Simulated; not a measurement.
# Screening in CsSnI3 (P4/mbm), part 2 of 2

How strongly does CsSnI3 (P4/mbm) screen? Routes: perturbation theory, a sum over states and the RPA step of G0W0.

Linear response on LDA, plane waves, PAW. Known limits of the many-body steps: not at the basis limit; model gap, bands may invert with spin-orbit coupling; screening runs away on this mesh; no spin-orbit coupling; coarse k mesh.

So far. Step 2 (Response to a homogeneous field): One over ε∞ averages 0.11, well under the quarter of exact exchange in PBE0, which by this rule of thumb may open the gap too far. Step 3 (Independent-particle spectrum): The sum gives ε∞ = 9.93 and 10.88 without local fields.

In doubt: the program warns that the response may not be converged on this k-mesh (step 2), which bears on dielectric and field responses.

**3. Independent-particle spectrum (continued)**

Level of this step: independent-particle optics on LDA, plane waves, PAW.

The loss function has structure finer than the step of the table below, so its rows give means over 2 eV, whole bins alone (the curve runs from 0 to 25 eV). Peaks (eV: height): xx=yy 10.9: 0.826, 16.7: 2.23; zz 11.0: 0.831, 16.7: 2.30.

Independent particles, no local fields, Gaussian width 0.2 eV. Table of loss function by photon energy; means over each step:

```
photon energy (eV)   xx=yy      zz
                 2  0.0779  0.0848
                 4   0.211   0.219
                 6   0.188   0.179
                 8   0.306   0.292
                10   0.629   0.636
                12   0.617   0.641
                14   0.692   0.697
                16    1.65    1.66
                18    1.85    1.80
                20    1.19    1.22
                22   0.598   0.582
                24   0.368   0.355
```

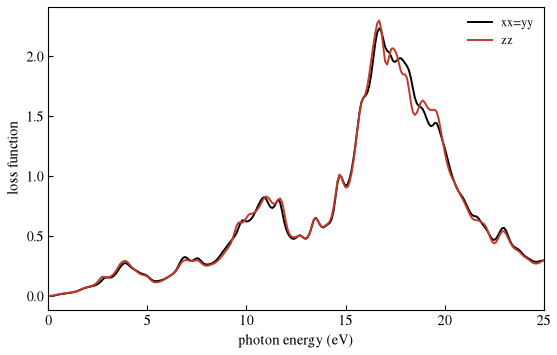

Loss function against photon energy.

**4. RPA screening from the G0W0 run**

G0W0 replaces the xc potential by the self-energy, built once from these orbitals. Only a window of levels is corrected, while the sums run over the empty bands that the input names.

This step: G0W0 on LDA, plane waves, PAW.

input.yaml

```yaml
crystal:
  lattice:
    - [8.7182, 0.0, 0.0]
    - [0.0, 8.7182, 0.0]
    - [0.0, 0.0, 6.1908]
  atoms:
    - { symbol: Cs, position: [0.5, 0.0, 0.0] }
    - { symbol: Cs, position: [0.0, 0.5, 0.0] }
    - { symbol: Sn, position: [0.0, 0.0, 0.5] }
    - { symbol: Sn, position: [0.5, 0.5, 0.5] }
    - { symbol: I, position: [0.0, 0.0, 0.0] }
    - { symbol: I, position: [0.5, 0.5, 0.0] }
    - { symbol: I, position: [0.7763, 0.2763, 0.5] }
    - { symbol: I, position: [0.7237, 0.7763, 0.5] }
    - { symbol: I, position: [0.2237, 0.7237, 0.5] }
    - { symbol: I, position: [0.2763, 0.2237, 0.5] }
kpoints:
  mp_grid: { grid: [2, 2, 2] }
hamiltonian:
  xc: lda
scf:
  occupations: { method: fixed }
gw:
  n_empty_bands: 1068
  ecut_chi: 100.0
  qp_bands: [v3, c3]
  qp_kpoints: band_edges
  screening: { model: contour_deformation }
```

Launch:

```console
dft run input.yaml --threads 3 --pin off --max-ram 92160MiB --backend cuda --events-out ev --progress --plain --runs-dir out --devices 1 --max-vram 13GiB
```

Numbers of over 12 decimals in the logs are rounded to 6 here.

Log:

```text
GPUs: using 1 of 1 available (devices: 1).
[...]
GPU FFT provider: cuFFT
GPU libraries: cuBLAS 13.8.2, cuFFT 12.4.0, cuSOLVER 12.3.4
Crystal: 10 atoms, lattice volume = 470.544 Å³
Basis set: ecut = 420 eV, 9213 PW (Γ)
Bands: 89, of which v1, the nominal top of the filled ones, is band 74 counted from 1 (73 counted from 0)
Symmetry: 16 space group operations
[...]
k-points: 6 of 8
[...]
1    73      3.6760   -17.3931     1.6783   -15.3885  0.7138     3.3433     3.3499  root
[...]
5    74      4.3000   -16.7706     0.9537   -15.6575  0.7285     4.1394     4.1406  root
     5    75      5.7678    -8.3013    -3.9249   -12.6226  0.7245     6.1741     6.1643  root
     5    76      5.7678    -8.3013    -3.9249   -12.6226  0.7245     6.1741     6.1643  root
     5    77      5.7974    -8.7560    -3.5188   -12.6141  0.7374     6.1427     6.1366  root
[key lines of the parts left out:]
SCF converged after 8 iterations
Free energy (F): -66912.238140 eV
Fermi energy:    5.047387 eV
```

It took 55 s on 1 × NVIDIA H100 80GB HBM3 (shared by 6 runs) with 3 threads of AMD EPYC 7R13 (Zen 3), shared host; peak memory 4 GiB; 92 s of CPU time.

Numbers from this step:

- bands summed: 1142
- RPA ε∞ on this mesh (eigenvalues): 213.2, 213.2, 379.2
- plane waves in the screening matrix: 1051
- G0W0 gap on the mesh: 0.6847 eV
- k of the valence top: 0, 0, -0.5
- k of the conduction bottom: 0, 0, -0.5
- starting gap on the mesh: 0.2614 eV
- least direct G0W0 gap on the computed points: 0.6847 eV

The gap on the mesh goes from 0.26 eV to 0.68 eV, a correction of +0.42 eV, though a band edge has moved to another state.

Mean over the mesh in bins of 0.25 1/Å. Table of static inverse dielectric function, diagonal by length of q+G:

```
length of q+G (Å⁻¹)  static inverse dielectric function, diagonal
               0.36                                         0.238
               0.57                                         0.329
               0.75                                         0.382
               0.98                                         0.459
               1.22                                         0.527
               1.52                                         0.610
               1.78                                         0.674
               2.01                                         0.727
               2.26                                         0.771
               2.52                                         0.810
               2.75                                         0.838
               3.01                                         0.865
               3.25                                         0.887
               3.51                                         0.907
               3.75                                         0.924
               4.00                                         0.938
               4.25                                         0.950
               4.50                                         0.961
               4.76                                         0.969
               5.02                                         0.976
```

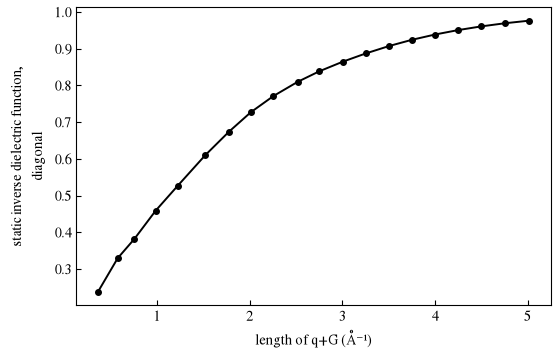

Static inverse dielectric function, diagonal against length of q+G.

**5. The values together**

Times are wall times on 1 × NVIDIA H100 80GB HBM3 (shared by 6 runs) with 3 threads of AMD EPYC 7R13 (Zen 3), shared host, good to a factor of about two.

```
                                          method                            mesh  ε∞, low  middle    high    mean     time
perturbation theory (local fields and xc kernel)  4×4×4 (response on 640 points)     8.34    8.96    8.96    8.75  1.7 min
               sum over states (no local fields)                           4×4×4     9.93    9.93   10.88   10.25  6.5 min
           RPA with local fields, on the GW mesh                           2×2×2   213.19  213.19  379.24  268.54     55 s
```

**6. Results**

* perturbation theory (local fields and xc kernel): 8.34, 8.96, 8.96
* sum over states (no local fields): 9.93, 9.93, 10.88
* RPA with local fields, on the GW mesh: 213.19, 213.19, 379.24

Mean Born effective charge: Cs1 1.35, Sn3 5.77, I5 -2.34, I7 -2.39 e. The most distinct maxima of the ε₂ (xx=yy) lie at 2.5 and 6.0 eV, the highest at 2.5 eV. The most distinct maxima of the loss function (xx=yy) lie at 10.9 and 16.7 eV, the highest at 16.7 eV. The sum without local fields gives 10.25 in the mean against 8.75 by perturbation theory; local fields lower ε∞ and the xc kernel gives part of it back, though the sum also carries the error of its own mesh. The RPA values on the 2×2×2 mesh average 30.68 times those of perturbation theory (means 268.54 and 8.75, which can hide unlike anisotropies). Without the xc kernel RPA should lie a little lower; it lies higher here. Perturbation theory sums its response on a denser mesh of its own, so the coarser sum of the GW run is the likely cause. LDA usually puts the gap too low, which tends to raise ε∞. Ions are clamped, so the lattice part of the static constant is not in these numbers.

[Paths, hosts, dates, memory and timing lines, banners, echoed tables and standing remarks are left out of the program output.]

[Logs are printed without paths, hosts, clocks, repeated set-up lines and the standing remarks that a program may print on its own settings, such as how far it seeks lower states.]

[Runs of the session that timed out or met a known fault of the program may be left out.]

[Cells called generated may have been cut or substituted from an entry of the Crystallography Open Database or the Materials Project.]

[Hosts, paths, dates, database ids (printed as entryN), source tags and the programs' standing remarks are cut or masked in the printed files.]
